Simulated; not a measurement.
## Run report: MoPt2, single-point calculation

The run: single-point calculation of MoPt2 (Immm, 3 atoms in the cell). Method and program: DFT PBE, scalar-relativistic, plane waves, PAW, no spin polarisation.

The structure derives from an entry of the Crystallography Open Database. Figures and captions count atoms from 1; the log counts them from 0 in places.

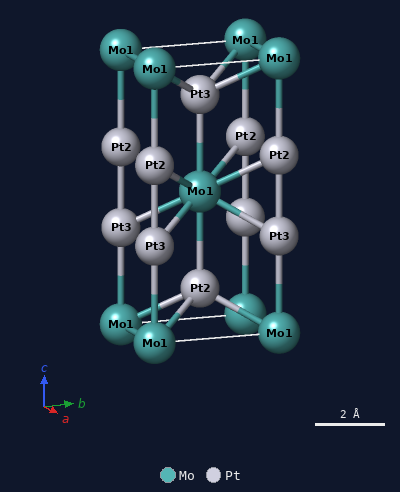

Figure 1. The structure (ball-and-stick view of the cell 2 times as large as that of the calculation, set on its symmetry axes, seen slightly off an axis; atoms are numbered from 1 in the order of the input).

Input file
```yaml
crystal:
  lattice:
    - [2.748, 0.0, 0.0]
    - [0.0, 3.915, 0.0]
    - [-1.374, -1.9575, 4.119]
  atoms:
    - { symbol: Mo, position: [0.0, 0.0, 0.0] }
    - { symbol: Pt, position: [0.647, 0.647, 0.294] }
    - { symbol: Pt, position: [0.353, 0.353, 0.706] }
basis:
  ecutwfc: 420
  fft_grid_basis: typed
kpoints:
  mp_grid: { grid: [14, 14, 14] }
hamiltonian:
  xc: pbe
  pseudopotentials: { kind: paw }
scf:
  occupations: { method: gaussian, width: 0.05 }
output:
  forces: true
  stress: true
  eigenvalues: true
  bader: true
  write_density: true
  volumetric_format: npy
  elf: true
```

Hardware: 1 thread of Arm Neoverse N1, 98 GiB of memory available, shared host.

Launch command:
```bash
dft run input.yaml --threads 1 --pin off --max-ram 2560MiB --backend cpu --events-out ev --progress --plain --runs-dir out
```

Log
```
Engine: dft, aarch64-unknown-linux-gnu
Pseudopotentials: kind: paw
Pseudopotential: Mo, paw, valence charge 14, recommended cutoff 420 eV (normal), Mo.paw
Pseudopotential: Pt, paw, valence charge 18, recommended cutoff 420 eV (normal), Pt.paw
Functional definition: PBE
  parameter kappa = 0.804
  parameter beta = 0.06672455060314922
  exchange = pbe_x(kappa = kappa, mu = beta*pi^2/3)
  correlation = pbe_c(beta = beta)
Crystal: 3 atoms, lattice volume = 44.314 Å³
Basis set: ecut = 420 eV, 851 PW (Γ), exchange–correlation on 40×54×64 points (8 copies of the dense FFT grid, shifted against one another)
Bands: 30, of which v1, the nominal top of the filled ones, is band 25 counted from 1 (24 counted from 0)
Symmetry: 8 space group operations
Space group: Immm (ITA 71), of the structure as read, at distance tolerance 3.5e-5 Å
k-points: 428 of 2744
Non-local potential: Mo, projectors of the file, l = 0: 3, l = 1: 2, l = 2: 2, l = 3: 1
Non-local potential: Pt, projectors of the file, l = 0: 3, l = 1: 2, l = 2: 2, l = 3: 1
PAW form: soft (Blöchl's): semilocal exchange-correlation on the pseudo side does not see the compensation charge
PAW one-centre angular grid: Mo, 590 points (default); XC on 64 Gauss nodes
PAW one-centre angular grid: Pt, 590 points (default); XC on 64 Gauss nodes
Initial density: superposition of atomic densities (neutral atoms: chi_scale 0, normalization atom), corrected by the library's trained network
Initial wavefunctions: pseudopotential atomic-orbital guess
Functional: x = pbe(κ = 0.804, μ = 0.2195149727645171), c = pbe(β = 0.06672455060314922)
SCF iter   1: F=—  HF=-30002.478959 eV  |F-HF|=—  |Δ(HF+E_count)|=         —  Δρ=6.36e-3  dr2=1.08e-2  ethr=1.77e-3  ⟨swp⟩=6.0  Hψ=48904  notcnv=0
preconditioner: auto → Kerker (q_TF=auto, 2.784 Å⁻¹)  [metal: Δε(μ)=0.013 eV  Ē_g=6.589 eV  σ=0.050 eV  W_gap=0.14  n_scr=10 (ndim 8)  ℏωp=28.4 eV  f_vac=0.000  D(μ)=1.46/eV (n_scr^D=10)]
SCF iter   2: F=—  HF=-30002.480506 eV  |F-HF|=—  |Δ(HF+E_count)|=   1.55e-3  Δρ=3.50e-3  dr2=3.32e-3  ethr=2.16e-5  ⟨swp⟩=1.8  Hψ=18949  notcnv=0
SCF iter   3: F=—  HF=-30002.480651 eV  |F-HF|=—  |Δ(HF+E_count)|=   1.45e-4  Δρ=4.08e-4  dr2=7.02e-5  ethr=6.65e-6  ⟨swp⟩=2.5  Hψ=18169  notcnv=0
SCF iter   4: F=—  HF=-30002.480651 eV  |F-HF|=—  |Δ(HF+E_count)|=   5.39e-7  Δρ=7.93e-5  dr2=2.58e-6  ethr=1.40e-7  ⟨swp⟩=2.2  Hψ=17935  notcnv=0
SCF iter   5: F=—  HF=-30002.480651 eV  |F-HF|=—  |Δ(HF+E_count)|=   1.62e-7  Δρ=2.02e-5  dr2=2.16e-7  ethr=5.16e-9  ⟨swp⟩=2.4  Hψ=20821  notcnv=0
SCF iter   6: F=-30002.480650 eV  HF=-30002.480650 eV  |F-HF|=2.68e-9  |Δ(HF+E_count)|=   2.56e-8  Δρ=4.55e-6  dr2=9.10e-9  ethr=2.00e-10  ⟨swp⟩=5.7  Hψ=44782  notcnv=0
SCF 1 converged in 6 iterations: F = -30002.480650 eV  dr2 = 9.10e-9
  greatest PAW one-centre occupation: 1.000 electrons in one spin orbital (limit 2), on the Pt atom at site 2 (counted from 0), in its partial waves of l = 0
```

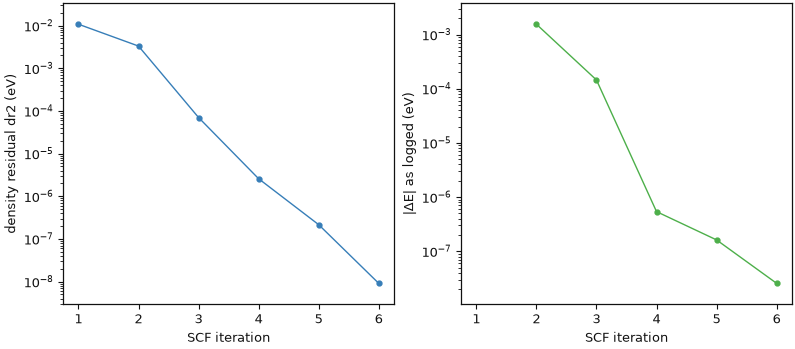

Figure 2. Convergence of the self-consistent field: density residual dr2 and size of the energy change against the SCF iteration. The residual falls at every step.

```
SCF converged after 6 iterations
Free energy (F): -30002.480650 eV
Harris-Foulkes:  -30002.480650 eV  (|F-HF|=2.68e-9)
Internal energy: -30002.478741 eV  (E = F + TS)
E sigma→0 (E₀):  -30002.479696 eV
Entropy (-TS):   -0.001910 eV (-0.637 meV/atom)
Fermi energy:    23.814899 eV
--- Per-component energies (eV) ---
  E_band       = -285.431806
  E_kinetic    = 1724.256541
  E_local      = -3764.614556  (includes V_loc(G=0)·N_el)
  E_nonlocal   = 540.033944
  E_hartree    = 1388.483767
  E_xc         = -711.013652
  E_vxc        = -840.036485  (∫ρ·V_xc dr)
  E_paw        = -22109.497363  (= ΣΔE_a)
  E_vpaw       = -722.038684  (= ΣTr[D̂ρ^β])
  E_aug_tail   = 0.000417  (compensation charges beyond the density's cutoff)
  E_ewald      = -7070.127838
  E_smearing   = -0.001910  (= −TS)
  E_closure    = 0.000000  (closes the sum)
  Σ components = -30002.480650   (vs F -30002.480650, Δ=0.00e0)
--- Forces (eV/Å), atoms counted from 1 ---
  atom   1  Mo     0.00000000    -0.00000000     0.00000000
  atom   2  Pt     0.00000000     0.00000000     5.12544334
  atom   3  Pt     0.00000000    -0.00000000    -5.12544334
  max |Σ_I F_I| component: 1.78e-15 eV/Å
--- Stress (GPa, compression-positive) ---
       12.529824       0.000000      -0.000000
        0.000000      15.182337       0.000000
       -0.000000       0.000000      37.365123
  P = ⅓ Tr σ = 21.6924 GPa (216.924 kbar)
--- Band table (eV; the first three rows and the last of 428) ---
  k-point 0: bands = ["-75.2190", "-75.1731", "-37.6368", "-29.7992", "-29.4689", "-29.4246", "-29.2349", "-29.2245", "-29.2236", "-11.7706", "-11.7296", "-11.2144", "13.8866", "17.5967", "17.7682", "18.5873", "18.9920", "19.3872", "19.8487", "20.0000", "20.6343", "20.8629", "21.7746", "22.0691", "22.2476", "22.9885", "24.8165", "26.1385", "28.9540", "29.9813"]
  k-point 1: bands = ["-75.2186", "-75.1735", "-37.6369", "-29.7961", "-29.4750", "-29.4185", "-29.2409", "-29.2266", "-29.2184", "-11.7704", "-11.7301", "-11.2144", "13.9502", "17.4238", "17.9375", "18.3289", "19.1558", "19.1791", "20.0214", "20.1009", "20.6249", "20.8091", "21.8046", "22.1299", "22.2083", "22.9809", "24.8290", "26.1556", "28.7916", "30.1186"]
  k-point 2: bands = ["-75.2176", "-75.1746", "-37.6371", "-29.7871", "-29.4875", "-29.4059", "-29.2498", "-29.2354", "-29.2095", "-11.7701", "-11.7315", "-11.2142", "14.1376", "17.2000", "17.9162", "18.1349", "18.8328", "19.3563", "20.0849", "20.4426", "20.6602", "20.6843", "21.9431", "22.0956", "22.2670", "22.9608", "24.8748", "26.2023", "28.3032", "30.5647"]
  k-point 427: bands = ["-75.2015", "-75.1653", "-37.5302", "-29.7374", "-29.5495", "-29.5087", "-29.4179", "-29.3802", "-29.2360", "-12.1013", "-11.6874", "-11.6295", "16.7528", "17.3681", "17.4445", "18.5164", "19.2239", "19.4291", "20.1400", "20.4190", "21.1697", "21.2219", "22.1589", "22.2392", "23.9210", "24.7548", "26.5585", "26.8571", "27.7323", "29.6259"]
--- Bader charges: 3 sites ---
  site symbol  charge [e]  shift [e]
     0     Mo      1.0176     0.0009
     1     Pt     -0.5088     0.0005
     2     Pt     -0.5088     0.0005
  estimated error of the sums over rays = 6.7e-4 e
```

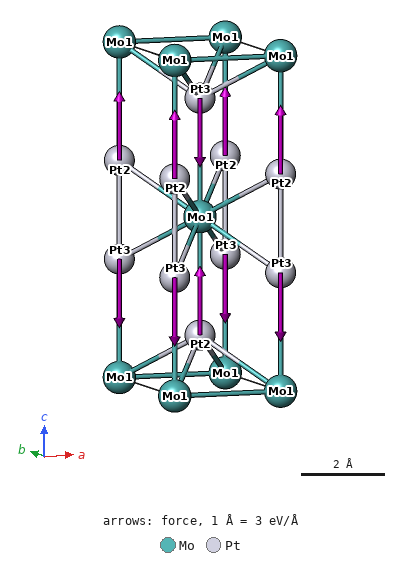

Figure 3. Forces on the atoms as pink arrows (ball-and-stick view of the cell 2 times as large as that of the calculation, set on its symmetry axes, seen slightly off an axis; atoms are numbered from 1 in the order of the input). The largest act on Pt2, Pt3 (5.13 eV/Å). The geometry is not a stationary point of this energy.

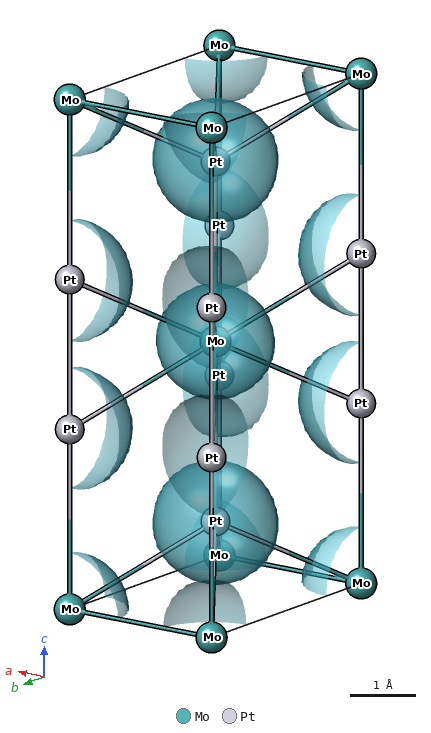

Figure 4. Isosurface of the valence charge density (pseudo) at 1 e/Å³ (cyan), seen at an oblique angle. Sticks mark near contacts. The outline is the cell set on symmetry axes. At this value the density breaks into separate islands; it holds about 70 % of the electrons treated as valence (semicore included). It is pinched off along the Pt–Pt (2.42 Å), Mo–Pt (2.68 Å), Mo–Mo (2.75 Å) and Mo–Pt (2.91 Å) contacts. On the grid the lowest density along these lines, outside the cores, is 0.72 e/Å³ (Pt–Pt, 2.42 Å), 0.43 e/Å³ (Mo–Pt, 2.68 Å), 0.39 e/Å³ (Mo–Mo, 2.75 Å) and 0.3 e/Å³ (Mo–Pt, 2.91 Å). Core electrons are frozen (PAW), so the fields are smoothed inside the atomic spheres.

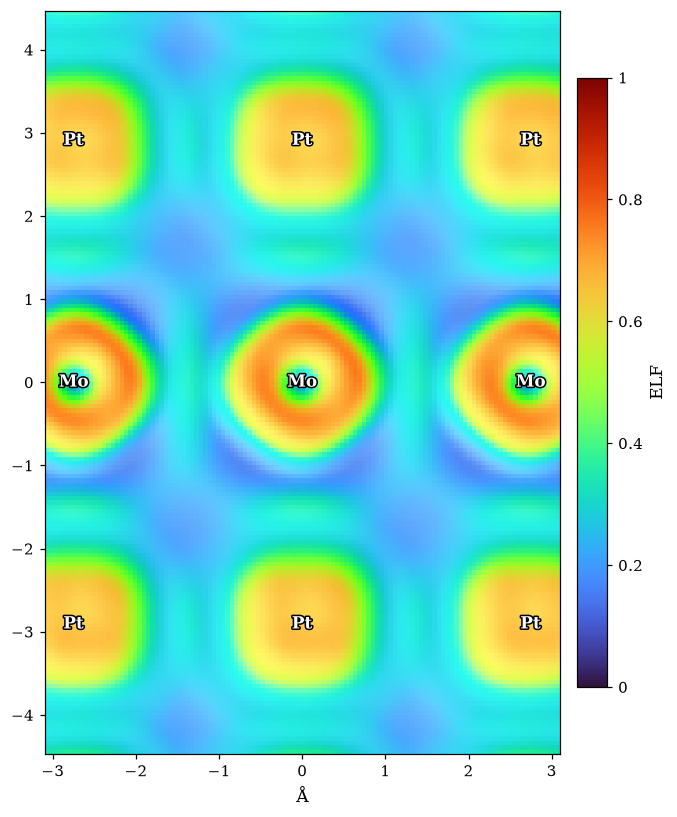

Figure 5. ELF on the (010) plane of the conventional cell. Atoms in the plane: Mo and Pt. Mo–Mo (2.75 Å): the ELF is about 0.35 at the midpoint (no localised pair between them). Mo–Pt (2.91 Å): the ELF is about 0.35 at the midpoint; no shared electron pair. The strong features right at Mo and Pt lie inside the PAW spheres (semicore, d or f shells) and say nothing about bonding.

Summary

| quantity | value |
| --- | --- |
| outcome | converged |
| space group (tolerance 0.01 Å) | Immm (71) |
| electrons treated | 50 |
| free energy | −30002.4807 eV |
| Fermi energy | 23.815 eV |
| gap on the k-point mesh | none (metallic) |
| pressure | 21.69 GPa |
| largest force (length of the vector) | 5.125 eV/Å |
| wall time | 89 s |
| peak memory | 0.61 GiB |

Spin–orbit coupling is left out, which matters for Pt.
